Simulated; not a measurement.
**Al2O3: band edges, effective masses and transport**

Wanted: the gap, valleys, effective masses and constant-relaxation-time transport of Al2O3.

Main program and level: unnamed code; DFT PBEsol, scalar-relativistic, plane waves, PAW; PAW set soft_1.

## Step 1: The starting structure

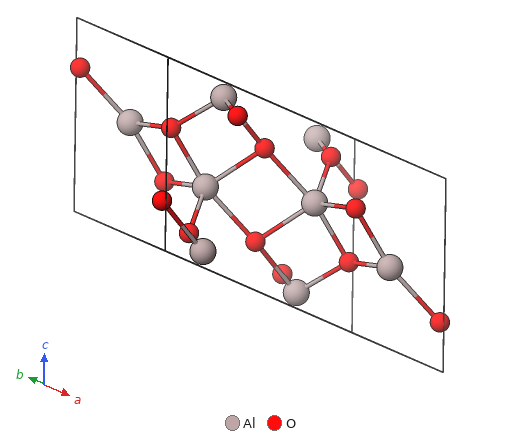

Start, viewed slightly off an axis; aluminium light grey, oxygen red. This picture shows the conventional cell, with its axes. Some periodic images of atoms are drawn too.

## Step 2: A first look on a coarse mesh

A coarse mesh with broad smearing shows cheaply whether there is a gap and how far the cell is from rest. The later settings follow from it.

The input, input.yaml:

```yaml
crystal:
  lattice:
    - [4.4334771845, -2.8698963189, 0.0]
    - [4.4334771845, 2.8698963189, 0.0]
    - [-2.1885524425, 0.0, 4.657856567]
  atoms:
    - { symbol: Al, position: [0.072749, 0.257976, 0.581043] }
    - { symbol: Al, position: [0.927251, 0.742024, 0.418957] }
    - { symbol: Al, position: [0.257976, 0.072749, 0.081043] }
    - { symbol: Al, position: [0.742024, 0.927251, 0.918957] }
    - { symbol: O, position: [0.180622, 0.392686, 0.354953] }
    - { symbol: O, position: [0.042642, 0.957358, 0.25] }
    - { symbol: O, position: [0.607314, 0.819378, 0.145047] }
    - { symbol: O, position: [0.819378, 0.607314, 0.645047] }
    - { symbol: O, position: [0.957358, 0.042642, 0.75] }
    - { symbol: O, position: [0.392686, 0.180622, 0.854953] }
kpoints:
  mp_grid: { grid: [4, 4, 4] }
hamiltonian:
  xc: pbesol
  pseudopotentials: { kind: paw, paw: { folder: soft_1 }, xc_functional: pbe }
scf:
  occupations: { method: gaussian, width: 0.1 }
output:
  forces: true
  stress: true
  eigenvalues: true
basis:
  ecutwfc: 600.0
```

Launch:

```bash
$ dft run input.yaml --threads 4 --pin off --max-ram 16384MiB --backend cpu --events-out ev --progress --plain --runs-dir out
```

Numbers of over 12 decimals in the logs are rounded to 6 here.

What it wrote:

```text
Engine: dft, aarch64-unknown-linux-gnu
Pseudopotentials: kind: paw
Pseudopotential: Al, paw, valence charge 3, recommended cutoff 420 eV (normal), soft_1/Al.paw
Pseudopotential: O, paw, valence charge 6, recommended cutoff 420 eV (normal), soft_1/O.paw
Functional definition: PBEsol
  exchange = pbesol_x
  correlation = pbesol_c
Crystal: 10 atoms, lattice volume = 118.530 Å³
Basis set: ecut = 600 eV, 3975 PW (Γ), exchange–correlation on 90×90×90 points (8 copies of the dense FFT grid, shifted against one another)
Bands: 34, of which v1, the nominal top of the filled ones, is band 24 counted from 1 (23 counted from 0)
Symmetry: 4 space group operations
Space group: C2/c (ITA 15), of the structure as read, at distance tolerance 4.9e-5 Å
k-points: 24 of 64
Non-local potential: Al, projectors of the file, l = 0: 2, l = 1: 2, l = 2: 1
Non-local potential: O, projectors of the file, l = 0: 2, l = 1: 2, l = 2: 1
PAW form: soft (Blöchl's): semilocal exchange-correlation on the pseudo side does not see the compensation charge
PAW frozen core: Al, regenerated for the run's functional, and the local potential with it (the file was generated under x = pbe(κ = 0.804, μ = 0.219515), c = pbe(β = 0.066725))
PAW frozen core: O, regenerated for the run's functional, and the local potential with it (the file was generated under x = pbe(κ = 0.804, μ = 0.219515), c = pbe(β = 0.066725))
PAW one-centre angular grid: Al, 110 points (default); XC on 64 Gauss nodes
PAW one-centre angular grid: O, 110 points (default); XC on 64 Gauss nodes
Initial density: superposition of atomic densities (chi_scale 0.1, normalization cell, long waves kept (reshape's long-wave potential 0.01 eV rms))
Initial wavefunctions: pseudopotential atomic-orbital guess
Functional: x = pbesol(κ = 0.804, μ = 0.123457), c = pbesol(β = 0.046)
SCF iter   1: F=—  HF=-5481.853385 eV  |F-HF|=—  |Δ(HF+E_count)|=         —  Δρ=1.11e-1  dr2=1.55e1  ethr=3.10e-3  ⟨swp⟩=6.8  Hψ=4025  notcnv=0  defer=5
preconditioner: auto → Resta (q_TF=auto, 2.347 Å⁻¹)  ε∞=3.0  [insulator: Δε(μ)=5.991 eV  Ē_g=16.916 eV  σ=0.100 eV  W_gap=1.00  n_scr=20 (ndim 8)  ℏωp=23.6 eV  f_vac=0.008  D(μ)=0.00/eV (n_scr^D=0)  ε∞_Penn≈3.0]
SCF iter   2: F=—  HF=-5477.669909 eV  |F-HF|=—  |Δ(HF+E_count)|=    4.18e0  Δρ=4.27e-2  dr2=1.11e0  ethr=3.10e-3  ⟨swp⟩=3.3  Hψ=1924  notcnv=0  defer=111
SCF iter   3: F=—  HF=-5477.431773 eV  |F-HF|=—  |Δ(HF+E_count)|=   2.38e-1  Δρ=2.03e-2  dr2=3.76e-1  ethr=2.31e-3  ⟨swp⟩=2.0  Hψ=904  notcnv=0  defer=111
SCF iter   4: F=—  HF=-5477.376728 eV  |F-HF|=—  |Δ(HF+E_count)|=   5.50e-2  Δρ=1.89e-3  dr2=4.01e-3  ethr=7.84e-4  ⟨swp⟩=3.0  Hψ=1332  notcnv=0  defer=111
SCF iter   5: F=—  HF=-5477.382821 eV  |F-HF|=—  |Δ(HF+E_count)|=   6.09e-3  Δρ=1.43e-3  dr2=1.84e-3  ethr=8.35e-6  ⟨swp⟩=2.0  Hψ=1313  notcnv=0  defer=63
automatic band count: iteration 5 solves 32 bands in place of 34: the levels show a gap, and the empty bands left out lie too high to hold charge; the band table lists the bands solved (type scf.n_extra_bands for more)
SCF iter   6: F=—  HF=-5477.382749 eV  |F-HF|=—  |Δ(HF+E_count)|=   7.26e-5  Δρ=3.46e-4  dr2=1.47e-4  ethr=3.83e-6  ⟨swp⟩=2.0  Hψ=1236  notcnv=0  defer=63
SCF iter   7: F=—  HF=-5477.382861 eV  |F-HF|=—  |Δ(HF+E_count)|=   1.12e-4  Δρ=7.59e-5  dr2=7.92e-6  ethr=3.06e-7  ⟨swp⟩=2.0  Hψ=1169  notcnv=0  defer=63
SCF iter   8: F=—  HF=-5477.382804 eV  |F-HF|=—  |Δ(HF+E_count)|=   5.71e-5  Δρ=1.47e-5  dr2=3.52e-7  ethr=1.65e-8  ⟨swp⟩=2.0  Hψ=1184  notcnv=0  defer=63
SCF iter   9: F=-5477.382804 eV  HF=-5477.382804 eV  |F-HF|=2.43e-8  |Δ(HF+E_count)|=   4.81e-7  Δρ=3.38e-6  dr2=2.04e-8  ethr=2.08e-10  ⟨swp⟩=13.4  Hψ=4310  notcnv=0
SCF 1 converged in 9 iterations: F = -5477.382804 eV  dr2 = 2.04e-8
  greatest PAW one-centre occupation: 0.857 electrons in one spin orbital (limit 2), on the O atom at site 9 (counted from 0), in its partial waves of l = 0
SCF converged after 9 iterations
Free energy (F): -5477.382804 eV
Harris-Foulkes:  -5477.382804 eV  (|F-HF|=2.43e-8)
Internal energy: -5477.382804 eV  (E = F + TS)
E sigma→0 (E₀):  -5477.382804 eV
Fermi energy:    5.702484 eV
--- Per-component energies (eV) ---
  E_band       = -130.091337
  E_kinetic    = 1125.301498
  E_local      = -2747.127375  (includes V_loc(G=0)·N_el)
  E_nonlocal   = 354.786379
  E_hartree    = 1042.333994
  E_xc         = -580.164851
  E_vxc        = -669.998425  (∫ρ·V_xc dr)
  E_paw        = -2772.118247  (= ΣΔE_a)
  E_vpaw       = -277.723762  (= ΣTr[D̂ρ^β])
  E_aug_tail   = 0.001188  (compensation charges beyond the density's cutoff)
  E_ewald      = -1900.683675
  E_core_change = 0.288284  (= ΣΔE_core)
  E_smearing   = -0.000000  (= −TS)
  E_closure    = -0.000000  (closes the sum)
  Σ components = -5477.382804   (vs F -5477.382804, Δ=0.00e0)
--- Forces (eV/Å), atoms counted from 1 ---
  atom   1  Al    -0.00200624    -0.04995047    -0.03413999
  atom   2  Al     0.00200624     0.04995047     0.03413999
  atom   3  Al    -0.00200624     0.04995047    -0.03413999
  atom   4  Al     0.00200624    -0.04995047     0.03413999
  atom   5  O     -0.10070627     0.06423552    -0.02560975
  atom   6  O      0.00000000     0.06671253     0.00000000
  atom   7  O      0.10070627     0.06423552     0.02560975
  atom   8  O      0.10070627    -0.06423552     0.02560975
  atom   9  O      0.00000000    -0.06671253     0.00000000
  atom  10  O     -0.10070627    -0.06423552    -0.02560975
  max |Σ_I F_I| component: 3.47e-18 eV/Å
--- Stress (GPa, compression-positive) ---
       -2.914423       0.000000       0.596838
        0.000000      -2.368716       0.000000
        0.596818       0.000000      -2.541577
  P = ⅓ Tr σ = -2.6082 GPa (-26.082 kbar)
--- Band table (eV; the first three rows and the last of 24) ---
  k-point 0: bands = [... 20 lower, 2.8348, 2.8549, 3.3683, 3.4598, 7.9452, 11.7256, 12.5903, 12.7234, ... 4 higher]
  k-point 1: bands = [... 20 lower, 2.7883, 2.8652, 3.2732, 3.3307, 8.8249, 11.6958, 11.9336, 12.1906, ... 4 higher]
  k-point 2: bands = [... 20 lower, 2.9741, 2.9741, 3.0846, 3.0846, 10.4448, 10.4448, 11.6373, 11.6373, ... 4 higher]
  k-point 23: bands = [... 20 lower, 2.6869, 2.6869, 2.8492, 2.8492, 11.0485, 11.0485, 12.3715, 12.3715, ... 4 higher]
```

Wall time 5.8 s (4 threads of Arm Neoverse V1, shared host); peak memory 0.61 GiB; 11 s of CPU time.

The column dr2 measures how far the density is from self-consistency, as an energy; F and HF (Harris–Foulkes) agree once it is small.

A gap read on the k-mesh alone can miss the band edges.

This step gave:

| Item | Value |
| --- | --- |
| free energy | -5477.3828 eV |
| pressure | -2.608 GPa |
| energy per atom | -547.7383 eV |
| volume per atom | 11.85 Å³/atom |
| VBM k | 0, 0, 0 |
| CBM k | 0, 0, 0 |
| gap on the ground-state mesh | 4.485 eV |
| direct gap on the ground-state mesh | 4.485 eV |

Force by atom:

```tsv
atom	x (eV/Å)	y (eV/Å)	z (eV/Å)	size
Al1	-0.002	-0.050	-0.034	0.061
Al2	0.002	0.050	0.034	0.061
Al3	-0.002	0.050	-0.034	0.061
Al4	0.002	-0.050	0.034	0.061
O5	-0.101	0.064	-0.026	0.122
O6	0.000	0.067	0.000	0.067
O7	0.101	0.064	0.026	0.122
O8	0.101	-0.064	0.026	0.122
O9	0.000	-0.067	0.000	0.067
O10	-0.101	-0.064	-0.026	0.122
```

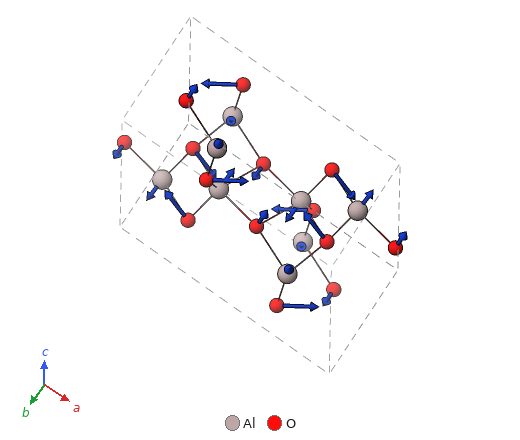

Force as arrows, the longest 0.122 eV/Å. Some periodic images of atoms are drawn too.

The cell starts stretched (-2.6 GPa), and the mesh shows a gap of 4.49 eV.

(Part 1 of 3 ends here.)

[Launcher and loader lines and one remark on files are left out of these logs.]

[Logs are printed without paths, hosts, clocks, repeated set-up lines and the standing remarks that a program may print on its own settings, such as how far it seeks lower states.]

[Hosts, paths, dates, database ids (printed as entryN), source tags and the programs' standing remarks are cut or masked in the printed files.]
